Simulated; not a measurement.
# Geometry relaxation of Ti₁₂S (part 1 of 2)

The run: geometry relaxation of Ti₁₂S (slab, 13 atoms in the cell). Method and program: DFT PBE, scalar-relativistic, plane waves, PAW, PAW set soft_1, no spin polarisation.

The structure derives from an entry of the Crystallography Open Database. The input holds or restrains some coordinates. Forces given for the steps count only the free coordinates. Figures and captions count atoms from 1; the log counts them from 0 in places.

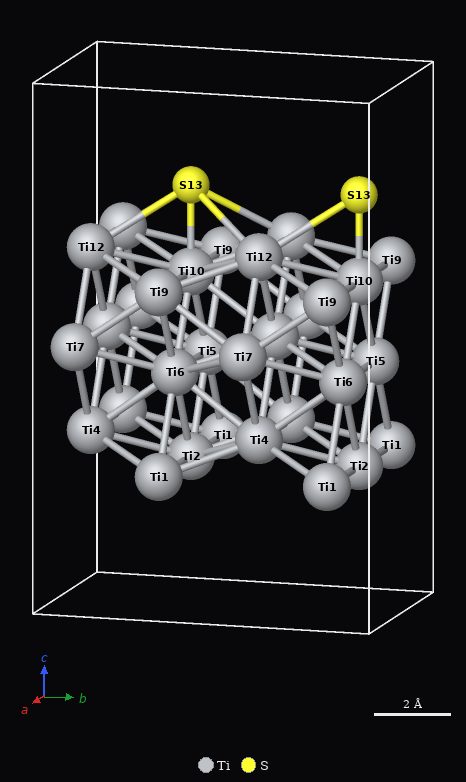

Figure 1. The starting structure (ball-and-stick view of the 1 × 2 repeat of the cell, with the vacuum cut short, seen slightly off an axis; atoms are numbered from 1 in the order of the input). An atom can appear more than once, as a periodic image.

The input:
```yaml
crystal:
  lattice:
    - [5.8763264168, 0.0, 0.0]
    - [0.0, 4.6504654182, 0.0]
    - [0.0, 0.0, 21.2842241242]
  atoms:
    - { symbol: Ti, position: [0.0, 0.75, 0.1879326198] }
    - { symbol: Ti, position: [0.5, 0.75, 0.1879326198] }
    - { symbol: Ti, position: [0.25, 0.25, 0.2277825413] }
    - { symbol: Ti, position: [0.75, 0.25, 0.2277825413] }
    - { symbol: Ti, position: [0.25, 0.75, 0.3074823842] }
    - { symbol: Ti, position: [0.75, 0.75, 0.3074823842] }
    - { symbol: Ti, position: [0.0, 0.25, 0.346129195] }
    - { symbol: Ti, position: [0.5, 0.25, 0.346129195] }
    - { symbol: Ti, position: [0.0, 0.75, 0.4220680055] }
    - { symbol: Ti, position: [0.5, 0.75, 0.4220680055] }
    - { symbol: Ti, position: [0.25, 0.25, 0.4596937181] }
    - { symbol: Ti, position: [0.75, 0.25, 0.4596937181] }
    - { symbol: S, position: [0.5, 0.75, 0.5319056817] }
basis:
  ecutwfc: 420
kpoints:
  mp_grid: { grid: [5, 6, 1] }
hamiltonian:
  xc: pbe
  pseudopotentials: { kind: paw, paw: { folder: soft_1 } }
scf:
  occupations: { method: gaussian, width: 0.1 }
output:
  forces: true
  eigenvalues: true
relax:
  adjacent_minimum: "off"
  f_tol: 0.025
  max_steps: 16
  constraints:
    - { sites: [0, 1, 2, 3, 4, 5, 6, 7, 8, 9, 10, 11] }
    - { sites: [12], fix: xy }
efield:
  axis: 3
  dipole_correction: true
  ramp_width: 0.04
```

Run on 4 threads of Intel Xeon @ 2.50GHz (Skylake/Cascade Lake), 32 GiB of memory available, shared host.

Launch command:
```bash
dft run input.yaml --threads 4 --pin off --max-ram 12288MiB --backend cpu --events-out ev --progress --plain --runs-dir out
```

Log:
```
Engine: dft, x86_64-unknown-linux-gnu
Pseudopotentials: kind: paw
Pseudopotential: Ti, paw, valence charge 12, recommended cutoff 420 eV (normal), [file]
Pseudopotential: S, paw, valence charge 6, recommended cutoff 420 eV (normal), [file]
Functional definition: PBE
  parameter kappa = 0.804
  parameter beta = 0.06672455060314922
  exchange = pbe_x(kappa = kappa, mu = beta*pi^2/3)
  correlation = pbe_c(beta = beta)
Crystal: 13 atoms, lattice volume = 581.648 Å³
Basis set: ecut = 420 eV, 11395 PW (Γ), exchange–correlation on 80×64×288 points (8 copies of the dense FFT grid, shifted against one another)
Bands: 90, of which v1, the nominal top of the filled ones, is band 75 counted from 1 (74 counted from 0)
Symmetry: 4 space group operations
Space group: Pmm2 (ITA 25), of the structure as read, at distance tolerance 8.3e-5 Å
k-points: 12 of 30
Non-local potential: Ti, projectors of the file, l = 0: 3, l = 1: 2, l = 2: 3, l = 3: 1
Non-local potential: S, projectors of the file, l = 0: 2, l = 1: 2, l = 2: 1
PAW form: soft (Blöchl's): semilocal exchange-correlation on the pseudo side does not see the compensation charge
PAW one-centre angular grid: Ti, 590 points (default); XC on 64 Gauss nodes
PAW one-centre angular grid: S, 110 points (default); XC on 64 Gauss nodes
Initial density: superposition of atomic densities (neutral atoms: chi_scale 0, normalization atom)
Initial wavefunctions: pseudopotential atomic-orbital guess
Functional: x = pbe(κ = 0.804, μ = 0.2195149727645171), c = pbe(β = 0.06672455060314922)
SCF iter   1: F=—  HF=-30904.514485 eV  |F-HF|=—  |Δ(HF+E_count)|=         —  Δρ=5.57e-2  dr2=1.60e2  ethr=3.10e-3  p=-0.000 e·Å  D=-9.42e-8 V/Å  ΔV_dip=0.00 eV  dr2_dipole=8.94e-1  V_vac-E_F(+/−)=7.94/7.94 eV  ⟨swp⟩=10.2  Hψ=5298  notcnv=0
efield: sawtooth ramp at fractional position 0.8399 (placed from the atoms, in the widest stretch of the axis that holds none; the zero of the levels goes with the place), width 0.0400; the density the first Hamiltonian is built on has a dipole p = -0.000 e·Å; the dipole correction subtracts the counter field D = -9.42e-8 V/Å, which shifts the + side's vacuum level by +0.00 eV against the − side's; the planar-averaged density in the ramp window peaks in size at 4.2e-7 e/Å³
preconditioner: auto → LDOS  [metal: Δε(μ)=0.001 eV  Ē_g=2.969 eV  σ=0.100 eV  W_gap=0.00  n_scr=104 (ndim 8)  ℏωp=11.3 eV  f_vac=0.515  D(μ)=15.76/eV (n_scr^D=104)  β→1.0]
SCF iter   2: F=—  HF=-30904.036645 eV  |F-HF|=—  |Δ(HF+E_count)|=   4.78e-1  Δρ=7.39e-2  dr2=2.66e2  ethr=3.10e-3  p=-0.317 e·Å  D=-9.86e-2 V/Å  ΔV_dip=2.10 eV  dr2_dipole=2.76e1  V_vac-E_F(+/−)=2.75/0.65 eV  ⟨swp⟩=9.8  Hψ=4839  notcnv=0  defer=38
SCF iter   3: F=—  HF=-30893.618726 eV  |F-HF|=—  |Δ(HF+E_count)|=    1.04e1  Δρ=1.50e-2  dr2=3.82e0  ethr=3.10e-3  p=-0.082 e·Å  D=-2.56e-2 V/Å  ΔV_dip=0.55 eV  dr2_dipole=3.81e-1  V_vac-E_F(+/−)=4.81/4.26 eV  ⟨swp⟩=7.9  Hψ=3517  notcnv=0  defer=48
SCF iter   4: F=—  HF=-30893.516154 eV  |F-HF|=—  |Δ(HF+E_count)|=   1.03e-1  Δρ=5.56e-3  dr2=5.78e-1  ethr=2.54e-3  p=-0.098 e·Å  D=-3.04e-2 V/Å  ΔV_dip=0.65 eV  dr2_dipole=1.78e-2  V_vac-E_F(+/−)=4.96/4.31 eV  ⟨swp⟩=4.6  Hψ=1928  notcnv=0  defer=41
SCF iter   5: F=—  HF=-30893.501548 eV  |F-HF|=—  |Δ(HF+E_count)|=   1.46e-2  Δρ=2.56e-3  dr2=8.26e-2  ethr=3.85e-4  p=-0.125 e·Å  D=-3.89e-2 V/Å  ΔV_dip=0.83 eV  dr2_dipole=9.36e-3  V_vac-E_F(+/−)=4.76/3.93 eV  ⟨swp⟩=3.9  Hψ=1819  notcnv=0  defer=39
SCF iter   6: F=—  HF=-30893.503727 eV  |F-HF|=—  |Δ(HF+E_count)|=   2.18e-3  Δρ=1.08e-3  dr2=3.72e-2  ethr=5.51e-5  p=-0.134 e·Å  D=-4.17e-2 V/Å  ΔV_dip=0.89 eV  dr2_dipole=1.04e-2  V_vac-E_F(+/−)=4.73/3.85 eV  ⟨swp⟩=2.8  Hψ=1499  notcnv=0  defer=38
SCF iter   7: F=—  HF=-30893.505447 eV  |F-HF|=—  |Δ(HF+E_count)|=   1.72e-3  Δρ=5.12e-4  dr2=3.91e-3  ethr=2.48e-5  p=-0.140 e·Å  D=-4.35e-2 V/Å  ΔV_dip=0.93 eV  dr2_dipole=6.33e-4  V_vac-E_F(+/−)=4.70/3.78 eV  ⟨swp⟩=1.8  Hψ=1161  notcnv=0  defer=37
SCF iter   8: F=—  HF=-30893.507206 eV  |F-HF|=—  |Δ(HF+E_count)|=   1.76e-3  Δρ=1.67e-4  dr2=3.45e-4  ethr=2.61e-6  p=-0.141 e·Å  D=-4.39e-2 V/Å  ΔV_dip=0.93 eV  dr2_dipole=3.74e-6  V_vac-E_F(+/−)=4.70/3.77 eV  ⟨swp⟩=2.2  Hψ=1429  notcnv=0  defer=37
SCF iter   9: F=—  HF=-30893.507313 eV  |F-HF|=—  |Δ(HF+E_count)|=   1.07e-4  Δρ=6.63e-5  dr2=6.56e-5  ethr=2.30e-7  p=-0.141 e·Å  D=-4.39e-2 V/Å  ΔV_dip=0.93 eV  dr2_dipole=7.34e-6  V_vac-E_F(+/−)=4.70/3.76 eV  ⟨swp⟩=2.8  Hψ=1417  notcnv=0  defer=37
SCF iter  10: F=-30893.507336 eV  HF=-30893.507338 eV  |F-HF|=1.79e-6  |Δ(HF+E_count)|=   2.49e-5  Δρ=2.90e-5  dr2=8.62e-6  ethr=1.04e-8  p=-0.142 e·Å  D=-4.41e-2 V/Å  ΔV_dip=0.94 eV  dr2_dipole=1.17e-6  V_vac-E_F(+/−)=4.69/3.75 eV  ⟨swp⟩=22.6  Hψ=6170  notcnv=0
SCF 1 converged in 10 iterations: F = -30893.507336 eV  dr2 = 8.62e-6
  greatest PAW one-centre occupation: 0.999 electrons in one spin orbital (limit 2), on the Ti atom at site 6 (counted from 0), in its partial waves of l = 0
relax step   1: F+E_penalty+E_count = -30893.50733595 eV  Δ(F+E_penalty+E_count) = +0.000e0 eV  max|allowed force component| = 9.598e-1 eV/Å  Δτ_max = 0.0000 Å  (10 SCF iters, dr2 threshold 1.56e-5 eV, accepted)
Initial density: handed on by an earlier stage of this run
Initial wavefunctions: those handed on with the density
iter 1 solved again at ethr=6.62e-5 eV; its pass at ethr=3.10e-3 eV (dr2=9.93e-2 eV) is discarded
SCF iter   1: F=—  HF=-30893.562806 eV  |F-HF|=—  |Δ(HF+E_count)|=         —  Δρ=2.27e-3  dr2=9.75e-2  ethr=6.62e-5  p=-0.142 e·Å  D=-4.41e-2 V/Å  ΔV_dip=0.94 eV  dr2_dipole=2.65e-2  V_vac-E_F(+/−)=4.69/3.75 eV  ⟨swp⟩=2.1  Hψ=3014  notcnv=0  defer=20
efield: sawtooth ramp at fractional position 0.8399 (handed on by an earlier solve), width 0.0400; the density the first Hamiltonian is built on has a dipole p = -0.142 e·Å; the dipole correction subtracts the counter field D = -4.41e-2 V/Å, which shifts the + side's vacuum level by +0.94 eV against the − side's; the planar-averaged density in the ramp window peaks in size at 2.9e-6 e/Å³
preconditioner: auto → LDOS  [metal: Δε(μ)=0.023 eV  Ē_g=2.703 eV  σ=0.100 eV  W_gap=0.13  n_scr=104 (ndim 8)  ℏωp=11.3 eV  f_vac=0.534  D(μ)=23.19/eV (n_scr^D=184)  β→1.0]
SCF iter   2: F=—  HF=-30893.552973 eV  |F-HF|=—  |Δ(HF+E_count)|=   9.83e-3  Δρ=9.07e-4  dr2=8.47e-3  ethr=6.50e-5  p=-0.121 e·Å  D=-3.76e-2 V/Å  ΔV_dip=0.80 eV  dr2_dipole=5.23e-5  V_vac-E_F(+/−)=4.55/3.75 eV  ⟨swp⟩=2.1  Hψ=1387  notcnv=0  defer=20
SCF iter   3: F=—  HF=-30893.552898 eV  |F-HF|=—  |Δ(HF+E_count)|=   7.44e-5  Δρ=5.05e-4  dr2=3.48e-3  ethr=5.65e-6  p=-0.122 e·Å  D=-3.80e-2 V/Å  ΔV_dip=0.81 eV  dr2_dipole=2.16e-7  V_vac-E_F(+/−)=4.56/3.75 eV  ⟨swp⟩=3.0  Hψ=2011  notcnv=0  defer=21
SCF iter   4: F=—  HF=-30893.552272 eV  |F-HF|=—  |Δ(HF+E_count)|=   6.26e-4  Δρ=1.78e-4  dr2=6.63e-4  ethr=2.32e-6  p=-0.119 e·Å  D=-3.71e-2 V/Å  ΔV_dip=0.79 eV  dr2_dipole=2.71e-6  V_vac-E_F(+/−)=4.54/3.75 eV  ⟨swp⟩=2.1  Hψ=1598  notcnv=0  defer=21
SCF iter   5: F=—  HF=-30893.552258 eV  |F-HF|=—  |Δ(HF+E_count)|=   1.46e-5  Δρ=1.26e-4  dr2=1.51e-4  ethr=4.42e-7  p=-0.118 e·Å  D=-3.66e-2 V/Å  ΔV_dip=0.78 eV  dr2_dipole=6.90e-6  V_vac-E_F(+/−)=4.53/3.75 eV  ⟨swp⟩=2.2  Hψ=1392  notcnv=0  defer=21
SCF iter   6: F=-30893.552239 eV  HF=-30893.552250 eV  |F-HF|=1.10e-5  |Δ(HF+E_count)|=   7.78e-6  Δρ=3.16e-5  dr2=1.79e-5  ethr=3.84e-8  p=-0.117 e·Å  D=-3.64e-2 V/Å  ΔV_dip=0.77 eV  dr2_dipole=2.20e-6  V_vac-E_F(+/−)=4.53/3.75 eV  ⟨swp⟩=13.5  Hψ=5176  notcnv=0
SCF 2 converged in 6 iterations: F = -30893.552239 eV  dr2 = 1.79e-5
relax step   2: F+E_penalty+E_count = -30893.55223890 eV  Δ(F+E_penalty+E_count) = -4.490e-2 eV  max|allowed force component| = 1.098e-1 eV/Å  Δτ_max = 0.0808 Å  (6 SCF iters, dr2 threshold 5.76e-5 eV, accepted)
SCF iter   1: F=—  HF=-30893.551886 eV  |F-HF|=—  |Δ(HF+E_count)|=         —  Δρ=2.81e-4  dr2=1.28e-3  ethr=8.45e-6  p=-0.117 e·Å  D=-3.64e-2 V/Å  ΔV_dip=0.77 eV  dr2_dipole=2.42e-4  V_vac-E_F(+/−)=4.53/3.75 eV  ⟨swp⟩=2.2  Hψ=1661  notcnv=0
efield: sawtooth ramp at fractional position 0.8399 (handed on by an earlier solve), width 0.0400; the density the first Hamiltonian is built on has a dipole p = -0.117 e·Å; the dipole correction subtracts the counter field D = -3.64e-2 V/Å, which shifts the + side's vacuum level by +0.77 eV against the − side's; the planar-averaged density in the ramp window peaks in size at 2.8e-6 e/Å³
preconditioner: auto → LDOS  [metal: Δε(μ)=0.004 eV  Ē_g=2.712 eV  σ=0.100 eV  W_gap=0.02  n_scr=104 (ndim 8)  ℏωp=11.3 eV  f_vac=0.534  D(μ)=23.26/eV (n_scr^D=184)  β→1.0]
SCF iter   2: F=—  HF=-30893.551746 eV  |F-HF|=—  |Δ(HF+E_count)|=   1.40e-4  Δρ=1.20e-4  dr2=1.45e-4  ethr=8.55e-7  p=-0.115 e·Å  D=-3.57e-2 V/Å  ΔV_dip=0.76 eV  dr2_dipole=1.18e-10  V_vac-E_F(+/−)=4.51/3.75 eV  ⟨swp⟩=2.9  Hψ=1588  notcnv=0
SCF iter   3: F=—  HF=-30893.552737 eV  |F-HF|=—  |Δ(HF+E_count)|=   9.91e-4  Δρ=6.54e-5  dr2=6.14e-5  ethr=9.68e-8  p=-0.115 e·Å  D=-3.57e-2 V/Å  ΔV_dip=0.76 eV  dr2_dipole=1.72e-7  V_vac-E_F(+/−)=4.51/3.75 eV  ⟨swp⟩=3.0  Hψ=1949  notcnv=0
SCF iter   4: F=—  HF=-30893.552728 eV  |F-HF|=—  |Δ(HF+E_count)|=   8.52e-6  Δρ=2.47e-5  dr2=1.23e-5  ethr=4.10e-8  p=-0.114 e·Å  D=-3.56e-2 V/Å  ΔV_dip=0.76 eV  dr2_dipole=1.53e-7  V_vac-E_F(+/−)=4.51/3.75 eV  ⟨swp⟩=2.4  Hψ=1515  notcnv=0
SCF iter   5: F=—  HF=-30893.552729 eV  |F-HF|=—  |Δ(HF+E_count)|=   9.86e-7  Δρ=1.68e-5  dr2=2.74e-6  ethr=8.18e-9  p=-0.114 e·Å  D=-3.55e-2 V/Å  ΔV_dip=0.76 eV  dr2_dipole=1.89e-7  V_vac-E_F(+/−)=4.51/3.75 eV  ⟨swp⟩=2.1  Hψ=1385  notcnv=0
SCF iter   6: F=-30893.552729 eV  HF=-30893.552729 eV  |F-HF|=1.45e-8  |Δ(HF+E_count)|=   8.29e-8  Δρ=4.08e-6  dr2=2.85e-7  ethr=5.03e-10  p=-0.114 e·Å  D=-3.55e-2 V/Å  ΔV_dip=0.76 eV  dr2_dipole=4.31e-8  V_vac-E_F(+/−)=4.51/3.75 eV  ⟨swp⟩=12.6  Hψ=4391  notcnv=0
SCF 3 converged in 6 iterations: F = -30893.552729 eV  dr2 = 2.85e-7
relax step   3: F+E_penalty+E_count = -30893.55272921 eV  Δ(F+E_penalty+E_count) = -4.903e-4 eV  max|allowed force component| = 6.326e-3 eV/Å  Δτ_max = 0.0092 Å  (6 SCF iters, dr2 threshold 7.54e-7 eV, accepted)
iter 1 solved again at ethr=1.80e-10 eV; its pass at ethr=3.10e-3 eV (dr2=2.70e-7 eV) is discarded
SCF iter   1: F=—  HF=-30893.551910 eV  |F-HF|=—  |Δ(HF+E_count)|=         —  Δρ=4.35e-6  dr2=2.72e-7  ethr=1.80e-10  p=-0.114 e·Å  D=-3.55e-2 V/Å  ΔV_dip=0.76 eV  dr2_dipole=3.30e-8  V_vac-E_F(+/−)=4.51/3.75 eV  ⟨swp⟩=1.3  Hψ=2597  notcnv=0
efield: sawtooth ramp at fractional position 0.8399 (handed on by an earlier solve), width 0.0400; the density the first Hamiltonian is built on has a dipole p = -0.114 e·Å; the dipole correction subtracts the counter field D = -3.55e-2 V/Å, which shifts the + side's vacuum level by +0.76 eV against the − side's; the planar-averaged density in the ramp window peaks in size at 2.8e-6 e/Å³
preconditioner: auto → LDOS  [metal: Δε(μ)=0.005 eV  Ē_g=2.714 eV  σ=0.100 eV  W_gap=0.03  n_scr=104 (ndim 8)  ℏωp=11.3 eV  f_vac=0.534  D(μ)=23.26/eV (n_scr^D=184)  β→1.0]
SCF iter   2: F=—  HF=-30893.552729 eV  |F-HF|=—  |Δ(HF+E_count)|=   8.19e-4  Δρ=2.71e-6  dr2=7.09e-8  ethr=6.67e-11  p=-0.114 e·Å  D=-3.55e-2 V/Å  ΔV_dip=0.76 eV  dr2_dipole=1.56e-8  V_vac-E_F(+/−)=4.51/3.75 eV  ⟨swp⟩=4.1  Hψ=4320  notcnv=0
SCF iter   3: F=-30893.552729 eV  HF=-30893.552729 eV  |F-HF|=3.62e-9  |Δ(HF+E_count)|=   4.54e-8  Δρ=1.47e-6  dr2=2.56e-8  ethr=4.73e-11  p=-0.114 e·Å  D=-3.55e-2 V/Å  ΔV_dip=0.76 eV  dr2_dipole=9.30e-10  V_vac-E_F(+/−)=4.51/3.75 eV  ⟨swp⟩=3.0  Hψ=3728  notcnv=0
SCF 4 converged in 3 iterations: F = -30893.552729 eV  dr2 = 2.56e-8
relax step   4: F+E_penalty+E_count = -30893.55272947 eV  Δ(F+E_penalty+E_count) = -2.599e-7 eV  max|allowed force component| = 6.386e-3 eV/Å  Δτ_max = 0.0000 Å  (3 SCF iters, accepted)
```

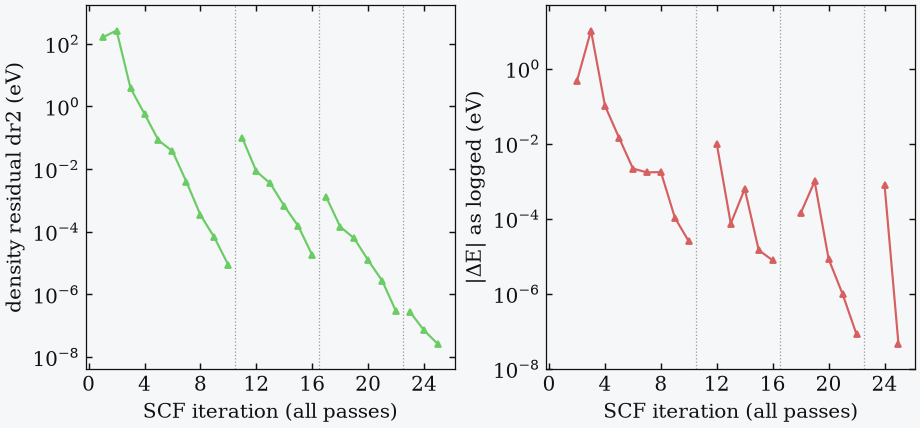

Figure 2. Convergence of the self-consistent field: density residual dr2 and size of the energy change against the SCF iteration. The dotted lines part the SCF passes of the relaxation: geometry steps, rejected trials and re-solves on a re-selected basis. The passes take 10, 6, 6 and 3 iterations.

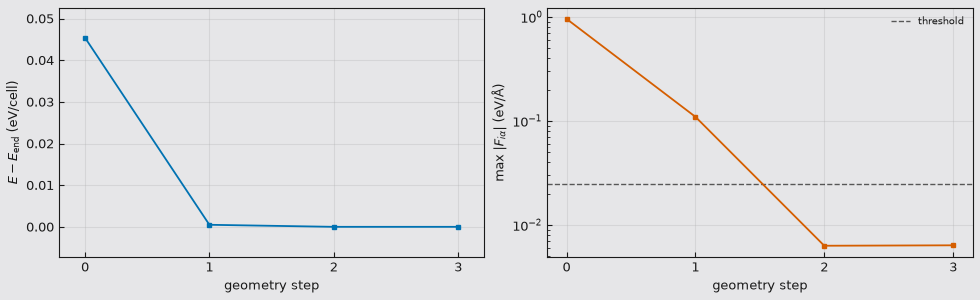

Figure 3. Progress of the restrained relaxation, step by step (the first geometry is step 0 here and step 1 in the log).

Run time: the PBE relaxation behind this (13 atoms in its input) needed 82 s (wall time) on 4 threads of Intel Xeon Platinum 8259CL (Skylake/Cascade Lake). The machine was shared, and the program was a development build.
